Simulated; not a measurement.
# BiS2: further runs on the relaxed cell, part 3 of 4

The task, for BiS2: measure the bulk modulus from energies at several volumes.

DFT PBEsol, scalar-relativistic, plane waves, PAW. The steps go on from the part before.

## Step 4: The cell scaled to 0.94 of its volume

Contents of input.yaml:

```yaml
crystal:
  lattice:
    - [7.7640904887, -1.9600129704, 0.0592467562]
    - [7.7640904887, 1.9600129704, 0.0592467562]
    - [-6.8120099502, 0.0, 8.5321900201]
  atoms:
    - { symbol: Bi, position: [0.7098920516, 0.7098920516, 0.6187199152] }
    - { symbol: Bi, position: [0.5978078824, 0.5978078824, 0.8664440066] }
    - { symbol: Bi, position: [0.4021921176, 0.4021921176, 0.1335559934] }
    - { symbol: Bi, position: [0.2901079484, 0.2901079484, 0.3812800848] }
    - { symbol: S, position: [0.6519376729, 0.6519376729, 0.3350264443] }
    - { symbol: S, position: [0.2163242591, 0.2163242591, 0.847954781] }
    - { symbol: S, position: [0.0762012868, 0.0762012868, 0.0293071673] }
    - { symbol: S, position: [0.7836757409, 0.7836757409, 0.152045219] }
    - { symbol: S, position: [0.9633913491, 0.9633913491, 0.5528107011] }
    - { symbol: S, position: [0.9237987132, 0.9237987132, 0.9706928327] }
    - { symbol: S, position: [0.3480623271, 0.3480623271, 0.6649735557] }
    - { symbol: S, position: [0.0366086509, 0.0366086509, 0.4471892989] }
basis:
  ecutwfc: 420
kpoints:
  mp_grid: { grid: [8, 8, 4] }
hamiltonian:
  xc: pbesol
scf:
  occupations: { method: gaussian, width: 0.02 }
output:
  forces: true
  stress: true
  eigenvalues: true
relax:
  adjacent_minimum: "off"
  f_tol: 0.01
  max_steps: 30
  cell: { stress_tol: 0.1, fix: [volume] }
```

The run is started by

```bash
> dft run input.yaml --threads 8 --pin off --max-ram 22528MiB --backend cpu --events-out ev --progress --plain --runs-dir out
```

Standard output:

```text
Warning: RAYON_NUM_THREADS=8 ignored (pool sized by the plan → 8); use --threads N
basis.fft_grid_basis auto: the FFT boxes are laid along the combinations [[1, -1, 0], [0, 1, 0], [1, 0, 1]] of the cell's own vectors, 3.920, 8.008 and 8.863 Å long. The dense box has 27×54×60 points. Along the cell's own vectors, as sized, it would have 54×54×75, 2.50 times as many. Of the 4 symmetry operations that the crystal satisfies within crystal.symmetry.tolerance (time reversal apart; of a slab, those that keep its plane) the dense box along the cell's own vectors carries 4, and the one as laid loses 2 of those. basis.fft_grid_basis: typed keeps the cell's own vectors: state it where this run's energies or levels are differenced outside the engine with another run's, or held beside a run that keeps those vectors.
Engine: dft, aarch64-unknown-linux-gnu
Pseudopotentials: kind: paw
Pseudopotential: Bi, paw, valence charge 15, recommended cutoff 420 eV (normal), Bi.paw
Pseudopotential: S, paw, valence charge 6, recommended cutoff 420 eV (normal), S.paw
Functional definition: PBEsol
  exchange = pbesol_x
  correlation = pbesol_c
Crystal: 12 atoms, lattice volume = 261.263 Å³
Basis set: ecut = 420 eV, 5137 PW (Γ), FFT grids on a1−a2, a2, a1+a3, exchange–correlation on 54×108×120 points (8 copies of the dense FFT grid, shifted against one another)
Bands: 66, of which v1, the nominal top of the filled ones, is band 54 counted from 1 (53 counted from 0)
Symmetry: 4 space group operations
Space group: C2/m (ITA 12), of the structure as read, at distance tolerance 6.4e-5 Å
k-points: 78 of 256
Non-local potential: Bi, projectors of the file, l = 0: 2, l = 1: 2, l = 2: 2, l = 3: 2
Non-local potential: S, projectors of the file, l = 0: 2, l = 1: 2, l = 2: 2
PAW form: soft (Blöchl's): semilocal exchange-correlation on the pseudo side does not see the compensation charge
PAW frozen core: Bi, regenerated for the run's functional, and the local potential with it (the file was generated under x = pbe(κ = 0.804, μ = 0.2195149727645171), c = pbe(β = 0.06672455060314922))
PAW frozen core: S, regenerated for the run's functional, and the local potential with it (the file was generated under x = pbe(κ = 0.804, μ = 0.2195149727645171), c = pbe(β = 0.06672455060314922))
PAW one-centre angular grid: Bi, 590 points (default); XC on 64 Gauss nodes
PAW one-centre angular grid: S, 110 points (default); XC on 64 Gauss nodes
Initial density: superposition of atomic densities (neutral atoms: chi_scale 0, normalization atom), corrected by the library's trained network
Initial wavefunctions: pseudopotential atomic-orbital guess
Functional: x = pbesol(κ = 0.804, μ = 0.12345679012345678), c = pbesol(β = 0.046)
SCF iter   1: F=—  HF=-56050.857005 eV  |F-HF|=—  |Δ(HF+E_count)|=         —  Δρ=5.37e-3  dr2=1.31e-1  ethr=1.77e-3  ⟨swp⟩=6.1  Hψ=20597  notcnv=0  defer=11
preconditioner: auto → Resta (q_TF=auto, 2.355 Å⁻¹)  ε∞=3.5  [insulator: Δε(μ)=0.861 eV  Ē_g=15.251 eV  σ=0.020 eV  W_gap=1.00  n_scr=56 (ndim 8)  ℏωp=23.9 eV  f_vac=0.000  D(μ)=0.00/eV (n_scr^D=0)  ε∞_Penn≈3.5]
SCF iter   2: F=—  HF=-56050.828678 eV  |F-HF|=—  |Δ(HF+E_count)|=   2.83e-2  Δρ=2.72e-3  dr2=3.07e-2  ethr=1.22e-4  ⟨swp⟩=2.0  Hψ=6431  notcnv=0  defer=421
SCF iter   3: F=—  HF=-56050.822238 eV  |F-HF|=—  |Δ(HF+E_count)|=   6.44e-3  Δρ=4.54e-4  dr2=6.74e-4  ethr=2.84e-5  ⟨swp⟩=2.1  Hψ=6984  notcnv=0  defer=428
SCF iter   4: F=—  HF=-56050.822198 eV  |F-HF|=—  |Δ(HF+E_count)|=   4.04e-5  Δρ=1.33e-4  dr2=4.39e-5  ethr=6.24e-7  ⟨swp⟩=3.2  Hψ=9081  notcnv=0  defer=428
SCF iter   5: F=—  HF=-56050.822363 eV  |F-HF|=—  |Δ(HF+E_count)|=   1.65e-4  Δρ=2.49e-5  dr2=1.82e-6  ethr=4.06e-8  ⟨swp⟩=2.0  Hψ=7413  notcnv=0  defer=428
SCF iter   6: F=—  HF=-56050.822364 eV  |F-HF|=—  |Δ(HF+E_count)|=   1.10e-6  Δρ=5.71e-6  dr2=1.33e-7  ethr=1.69e-9  ⟨swp⟩=2.2  Hψ=7265  notcnv=0  defer=428
SCF iter   7: F=-56050.822364 eV  HF=-56050.822364 eV  |F-HF|=3.13e-9  |Δ(HF+E_count)|=   6.88e-8  Δρ=1.43e-6  dr2=8.87e-9  ethr=9.26e-11  ⟨swp⟩=9.8  Hψ=24409  notcnv=0
SCF 1 converged in 7 iterations: F = -56050.822364 eV  dr2 = 8.87e-9
relax step   1: F+E_penalty+E_count = -56050.82236443 eV  Δ(F+E_penalty+E_count) = +0.000e0 eV  max|allowed force component| = 2.308e-1 eV/Å  Δτ_max = 0.0000 Å  P = +4.085 GPa  Ω = 261.263 Å³  fix = [volume]  reactions: volume +4.085 GPa  (7 SCF iters, dr2 threshold 1.00e-7 eV, accepted)
[... from here on, the SCF cycles and remarks between the steps are left out ...]
relax step   2: F+E_penalty+E_count = -56050.81744175 eV  Δ(F+E_penalty+E_count) = +4.923e-3 eV  max|allowed force component| = 2.814e-1 eV/Å  Δτ_max = 0.0723 Å  P = +2.421 GPa  Ω = 261.263 Å³  energy of the carried Pulay correction = +1.260e-17 eV  fix = [volume]  (6 SCF iters, dr2 threshold 1.20e-6 eV, rejected (line search))
relax step   3: F+E_penalty+E_count = -56050.84814215 eV  Δ(F+E_penalty+E_count) = -2.578e-2 eV  max|allowed force component| = 7.407e-2 eV/Å  Δτ_max = 0.0345 Å  P = +3.207 GPa  Ω = 261.263 Å³  energy of the carried Pulay correction = +1.260e-17 eV  fix = [volume]  reactions: volume +3.207 GPa  (8 SCF iters, accepted)
relax step   4: F+E_penalty+E_count = -56050.84869895 eV  Δ(F+E_penalty+E_count) = -5.568e-4 eV  max|allowed force component| = 6.285e-2 eV/Å  Δτ_max = 0.0354 Å  P = +2.950 GPa  Ω = 261.263 Å³  energy of the carried Pulay correction = +1.260e-17 eV  fix = [volume]  reactions: volume +2.950 GPa  (6 SCF iters, dr2 threshold 3.43e-7 eV, accepted)
relax step   5: F+E_penalty+E_count = -56050.85123546 eV  Δ(F+E_penalty+E_count) = -2.537e-3 eV  max|allowed force component| = 2.091e-2 eV/Å  Δτ_max = 0.0142 Å  P = +2.963 GPa  Ω = 261.263 Å³  energy of the carried Pulay correction = +1.260e-17 eV  fix = [volume]  reactions: volume +2.963 GPa  (6 SCF iters, dr2 threshold 2.47e-7 eV, accepted)
relax step   6: F+E_penalty+E_count = -56050.85136834 eV  Δ(F+E_penalty+E_count) = -1.329e-4 eV  max|allowed force component| = 6.562e-3 eV/Å  Δτ_max = 0.0032 Å  P = +2.981 GPa  Ω = 261.263 Å³  energy of the carried Pulay correction = +2.521e-17 eV  fix = [volume]  reactions: volume +2.981 GPa  (6 SCF iters, dr2 threshold 2.73e-8 eV, accepted)
relax step   7: F+E_penalty+E_count = -56050.85137411 eV  Δ(F+E_penalty+E_count) = -5.766e-6 eV  max|allowed force component| = 6.563e-3 eV/Å  Δτ_max = 0.0000 Å  P = +2.981 GPa  Ω = 261.263 Å³  fix = [volume]  reactions: volume +2.981 GPa  stress off target by 1.04e-2 GPa on what of the cell is left free  SCF on the basis re-selected at this cell (its energy is not comparable with the rows above)  (8 SCF iters)
basis re-selected at this cell: Δ(F+E_penalty+E_count) = -5.766e-6 eV, ΔP = -0.000 GPa vs the last step (what re-selecting the basis moved, of the pressure what is left beyond the Pulay correction that the steps carried, after the strain that the cell walked since its last selection, with what the two solves' SCF thresholds leave and, on support functions, any second-order correction that the steps lacked; it is no measure of the basis error at this ecutwfc). This SCF's stress stands 1.04e-2 GPa from its target on what of the cell is left free (relax.cell.stress_tol is 1.00e-1 GPa) and its largest allowed force component is 6.56e-3 eV/Å (relax.f_tol is 1.00e-2 eV/Å): within both
SCF converged after 8 iterations
Free energy (F): -56050.851374 eV
Harris-Foulkes:  -56050.851374 eV  (|F-HF|=7.28e-12)
Internal energy: -56050.851374 eV  (E = F + TS)
E sigma→0 (E₀):  -56050.851374 eV
Fermi energy:    9.791164 eV
--- Per-component energies (eV) ---
  E_band       = -323.816570
  E_kinetic    = 2063.899973
  E_local      = -6851.527871  (includes V_loc(G=0)·N_el)
  E_nonlocal   = 2490.092418
  E_hartree    = 2222.603950
  E_xc         = -1375.778148
  E_vxc        = -1282.324205  (∫ρ·V_xc dr)
  E_paw        = -46710.455493  (= ΣΔE_a)
  E_vpaw       = -1189.162968  (= ΣTr[D̂ρ^β])
  E_aug_tail   = -0.001818  (compensation charges beyond the density's cutoff)
  E_ewald      = -7890.538990
  E_core_change = 0.854603  (= ΣΔE_core)
  E_smearing   = -0.000000  (= −TS)
  E_closure    = 0.000000  (closes the sum)
  Σ components = -56050.851374   (vs F -56050.851374, Δ=0.00e0)
--- Forces (eV/Å), atoms counted from 1 ---
  atom   1  Bi     0.00118312    -0.00000000    -0.00472746
  atom   2  Bi    -0.00637294    -0.00000000    -0.00656306
  atom   3  Bi     0.00637294     0.00000000     0.00656306
  atom   4  Bi    -0.00118312     0.00000000     0.00472746
  atom   5  S      0.00314438    -0.00000000     0.00209007
  atom   6  S      0.00059809     0.00000000     0.00065593
  atom   7  S     -0.00304217    -0.00000000    -0.00073400
  atom   8  S     -0.00059809    -0.00000000    -0.00065593
  atom   9  S     -0.00064974     0.00000000    -0.00106936
  atom  10  S      0.00304217     0.00000000     0.00073400
  atom  11  S     -0.00314438     0.00000000    -0.00209007
  atom  12  S      0.00064974    -0.00000000     0.00106936
  max |Σ_I F_I| component: 8.67e-19 eV/Å
--- Stress (GPa, compression-positive) ---
        2.981391      -0.000000      -0.008588
       -0.000000       2.977077      -0.000000
       -0.008588      -0.000000       2.983244
  P = ⅓ Tr σ = 2.9806 GPa (29.806 kbar)
--- Band table (eV; the first three rows and the last of 78) ---
  k-point 0: bands = ["-13.6161", "-13.6115", "-13.5857", "-13.5852", "-13.5844", "-13.5786", "-13.5695", "-13.5633", "-13.5630", "-13.5593", "-13.5589", "-13.5538", "-13.5470", "-13.5425", "-13.5387", "-13.5385", "-13.5303", "-13.5195", "-13.5188", "-13.5061", "-6.3216", "-5.7057", "-4.3731", "-4.2321", "-3.6302", "-3.4162", "-2.6499", "-2.3489", "-0.6793", "-0.1183", "0.4330", "1.1093", "3.5319", "4.3719", "4.5568", "4.7146", "5.4221", "5.7361", "5.9003", "5.9724", "6.2816", "6.4082", "6.4495", "6.8523", "6.9569", "7.5360", "7.5833", "7.9687", "8.2601", "8.2871", "8.4559", "8.7891", "9.0686", "9.2499", "10.5409", "10.6583", "11.1190", "11.3941", "11.8634", "11.9877", "12.1257", "12.2027", "12.5425", "12.5629", "12.6610", "12.7099"]
[... 3 lines left out ...]
--- Relaxed structure (6 steps of the walk, 5 accepted, 1 SCFs on fresh bases) ---
  F+E_penalty+E_count = -56050.85137411 eV   max|allowed force component| = 6.563e-3 eV/Å   (the final SCF, on the basis selected at the relaxed cell)
  cell:  # Å, volume = 261.2630 Å³
    - [7.8072864054458995, -1.961587048536792, 0.08336435673393645]
    - [7.8072864054458995, 1.961587048536792, 0.08336435673393645]
    - [-6.822831409285512, 2.3205234047962984e-20, 8.456974483878115]
  atoms:
    - { symbol: Bi, position: [0.7122121983994123, 0.7122121983994123, 0.6239043946512292] }
    - { symbol: Bi, position: [0.5946617891565276, 0.5946617891565276, 0.8591048312850866] }
    - { symbol: Bi, position: [0.40533821084347244, 0.40533821084347244, 0.14089516871491317] }
    - { symbol: Bi, position: [0.2877878016005879, 0.2877878016005879, 0.37609560534877073] }
    - { symbol: S, position: [0.6504112822736616, 0.6504112822736616, 0.3327133532035309] }
    - { symbol: S, position: [0.21791028232054732, 0.21791028232054732, 0.8483157197889283] }
    - { symbol: S, position: [0.07553578427799308, 0.07553578427799308, 0.026927836557602815] }
    - { symbol: S, position: [0.782089717679453, 0.782089717679453, 0.15168428021107175] }
    - { symbol: S, position: [0.9632310351974263, 0.9632310351974263, 0.5534873846229181] }
    - { symbol: S, position: [0.9244642157220069, 0.9244642157220069, 0.9730721634423972] }
    - { symbol: S, position: [0.3495887177263386, 0.3495887177263386, 0.667286646796469] }
    - { symbol: S, position: [0.036768964802573995, 0.036768964802573995, 0.4465126153770819] }
```

Wall time 1.7 min (8 threads of Arm Neoverse V1, shared host); peak memory 1.7 GiB.

Step by step:

```
step  energy from step 1 (eV/cell)  largest force component (eV/Å)  pressure (GPa)  volume (Å³)
   1                        0.0000                          0.2308            4.08       261.26
   2                        0.0049                          0.2814            2.42       261.26
   3                       -0.0258                          0.0741            3.21       261.26
   4                       -0.0263                          0.0628            2.95       261.26
   5                       -0.0289                          0.0209            2.96       261.26
   6                       -0.0290                          0.0066            2.98       261.26
   7                       -0.0290                          0.0066            2.98       261.26
```

Step 1 is the start. Step 7 repeats the geometry before it on a plane-wave basis chosen anew for that cell, so its energy need not be comparable with the rows above. Step 2 was tried and not accepted.

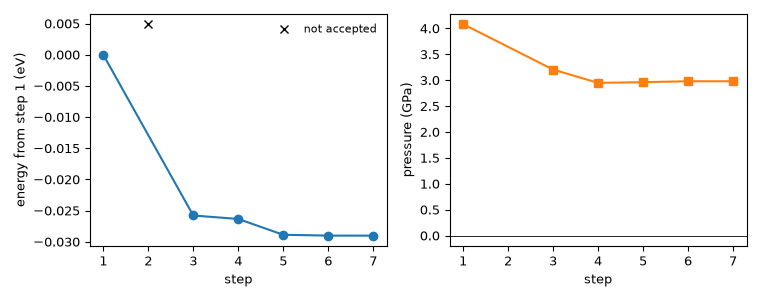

Energy and pressure along the relaxation.

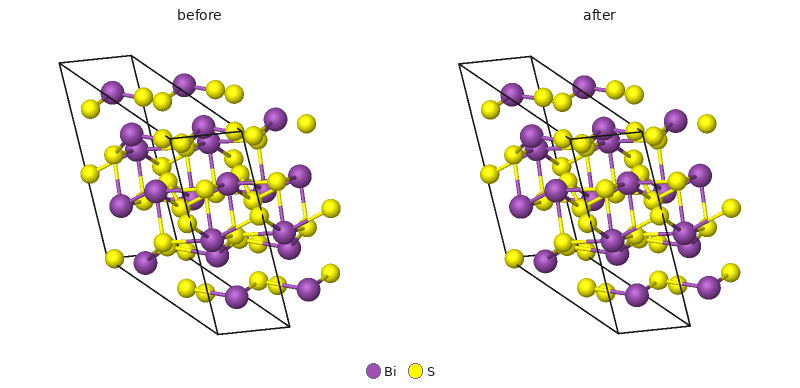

The structure before (left) and after (right) the relaxation, drawn at the same scale.

Lengths and angles in the start's conventional setting:

|  | before | after | change |
| --- | --- | --- | --- |
| a (Å) | 15.529 | 15.615 | +0.6 % |
| b (Å) | 3.920 | 3.923 | +0.1 % |
| c (Å) | 10.918 | 10.866 | -0.5 % |
| β (°) | 128.17 | 128.28 | +0.1 % |
| volume (Å³/atom) | 21.77 | 21.77 | 0.0 % |
| shortest distance (Å) | 2.034 | 2.049 | +0.7 % |
| space group (0.01 Å) | C2/m | C2/m | same |

The run keeps the 4 symmetry operations of the start, so it could not have lowered the symmetry.

## Step 5: The cell scaled to 1.06 of its volume

Contents of input.yaml:

```yaml
crystal:
  lattice:
    - [7.9830145359, -2.0296990068, 0.0094762231]
    - [7.9830145359, 2.0296990068, 0.0094762231]
    - [-7.0629196051, 0.0, 9.0829449957]
  atoms:
    - { symbol: Bi, position: [0.7047164169, 0.7047164169, 0.6075057477] }
    - { symbol: Bi, position: [0.6042967207, 0.6042967207, 0.8825187554] }
    - { symbol: Bi, position: [0.3957032793, 0.3957032793, 0.1174812446] }
    - { symbol: Bi, position: [0.2952835831, 0.2952835831, 0.3924942523] }
    - { symbol: S, position: [0.6549500144, 0.6549500144, 0.3401446564] }
    - { symbol: S, position: [0.2126037065, 0.2126037065, 0.8474886803] }
    - { symbol: S, position: [0.0776753211, 0.0776753211, 0.03492804] }
    - { symbol: S, position: [0.7873962935, 0.7873962935, 0.1525113197] }
    - { symbol: S, position: [0.9636376144, 0.9636376144, 0.5513530725] }
    - { symbol: S, position: [0.9223246789, 0.9223246789, 0.96507196] }
    - { symbol: S, position: [0.3450499856, 0.3450499856, 0.6598553436] }
    - { symbol: S, position: [0.0363623856, 0.0363623856, 0.4486469275] }
basis:
  ecutwfc: 420
kpoints:
  mp_grid: { grid: [8, 8, 4] }
hamiltonian:
  xc: pbesol
scf:
  occupations: { method: gaussian, width: 0.02 }
output:
  forces: true
  stress: true
  eigenvalues: true
relax:
  adjacent_minimum: "off"
  f_tol: 0.01
  max_steps: 30
  cell: { stress_tol: 0.1, fix: [volume] }
```

The run is started by

```bash
> dft run input.yaml --threads 8 --pin off --max-ram 22528MiB --backend cpu --events-out ev --progress --plain --runs-dir out
```

Standard output, shortened:

```text
[...]
relax step   7: F+E_penalty+E_count = -56050.90020178 eV  Δ(F+E_penalty+E_count) = -1.811e-5 eV  max|allowed force component| = 1.472e-3 eV/Å  Δτ_max = 0.0000 Å  P = -1.530 GPa  Ω = 294.616 Å³  fix = [volume]  reactions: volume -1.530 GPa  stress off target by 6.98e-3 GPa on what of the [...]
SCF converged after 8 iterations
Free energy (F): -56050.900202 eV
[...]
E sigma→0 (E₀):  -56050.900202 eV
[...]
    - { symbol: S, position: [0.7893513223630045, 0.7893513223630045, 0.1521311829566831] }
    - { symbol: S, position: [0.9636615103459689, 0.9636615103459689, 0.5505409120627168] }
    - { symbol: S, position: [0.9214891524647104, 0.9214891524647104, 0.9619818143419001] }
    - { symbol: S, position: [0.34375444509395947, 0.34375444509395947, 0.6569588718452085] }
    - { symbol: S, position: [0.03633848965403125, 0.03633848965403125, 0.4494590879372833] }
```

Wall time 1.9 min (8 threads of Arm Neoverse V1, shared host); peak memory 1.8 GiB.

## Step 6: The cell scaled to 0.91 of its volume

Contents of input.yaml:

```yaml
crystal:
  lattice:
    - [7.7233305825, -1.9404930799, 0.0824678963]
    - [7.7233305825, 1.9404930799, 0.0824678963]
    - [-6.7494619444, 0.0, 8.3660322261]
  atoms:
    - { symbol: Bi, position: [0.7122121984, 0.7122121984, 0.6239043947] }
    - { symbol: Bi, position: [0.5946617892, 0.5946617892, 0.8591048313] }
    - { symbol: Bi, position: [0.4053382108, 0.4053382108, 0.1408951687] }
    - { symbol: Bi, position: [0.2877878016, 0.2877878016, 0.3760956053] }
    - { symbol: S, position: [0.6504112823, 0.6504112823, 0.3327133532] }
    - { symbol: S, position: [0.2179102823, 0.2179102823, 0.8483157198] }
    - { symbol: S, position: [0.0755357843, 0.0755357843, 0.0269278366] }
    - { symbol: S, position: [0.7820897177, 0.7820897177, 0.1516842802] }
    - { symbol: S, position: [0.9632310352, 0.9632310352, 0.5534873846] }
    - { symbol: S, position: [0.9244642157, 0.9244642157, 0.9730721634] }
    - { symbol: S, position: [0.3495887177, 0.3495887177, 0.6672866468] }
    - { symbol: S, position: [0.0367689648, 0.0367689648, 0.4465126154] }
basis:
  ecutwfc: 420
kpoints:
  mp_grid: { grid: [8, 8, 4] }
hamiltonian:
  xc: pbesol
scf:
  occupations: { method: gaussian, width: 0.02 }
output:
  forces: true
  stress: true
  eigenvalues: true
relax:
  adjacent_minimum: "off"
  f_tol: 0.01
  max_steps: 30
  cell: { stress_tol: 0.1, fix: [volume] }
```

The run is started by

```bash
> dft run input.yaml --threads 8 --pin off --max-ram 22528MiB --backend cpu --events-out ev --progress --plain --runs-dir out
```

Standard output, shortened:

```text
[...]
relax step   8: F+E_penalty+E_count = -56050.63972956 eV  Δ(F+E_penalty+E_count) = +8.547e-6 eV  max|allowed force component| = 2.460e-3 eV/Å  Δτ_max = 0.0000 Å  P = +5.257 GPa  Ω = 252.925 Å³  fix = [volume]  reactions: volume +5.257 GPa  stress off target by 5.15e-3 GPa on what of the [...]
SCF converged after 8 iterations
Free energy (F): -56050.639730 eV
[...]
E sigma→0 (E₀):  -56050.639730 eV
[...]
    - { symbol: S, position: [0.7806417020703736, 0.7806417020703736, 0.15096985527115464] }
    - { symbol: S, position: [0.9629503070225246, 0.9629503070225246, 0.5540249392070576] }
    - { symbol: S, position: [0.924929603091514, 0.924929603091514, 0.9749526223951577] }
    - { symbol: S, position: [0.35100648023168474, 0.35100648023168474, 0.6693673208691319] }
    - { symbol: S, position: [0.03704969297747543, 0.03704969297747543, 0.44597506079294247] }
```

Wall time 1.8 min (8 threads of Arm Neoverse V1, shared host); peak memory 1.7 GiB.

(Continued in part 4 of 4.)
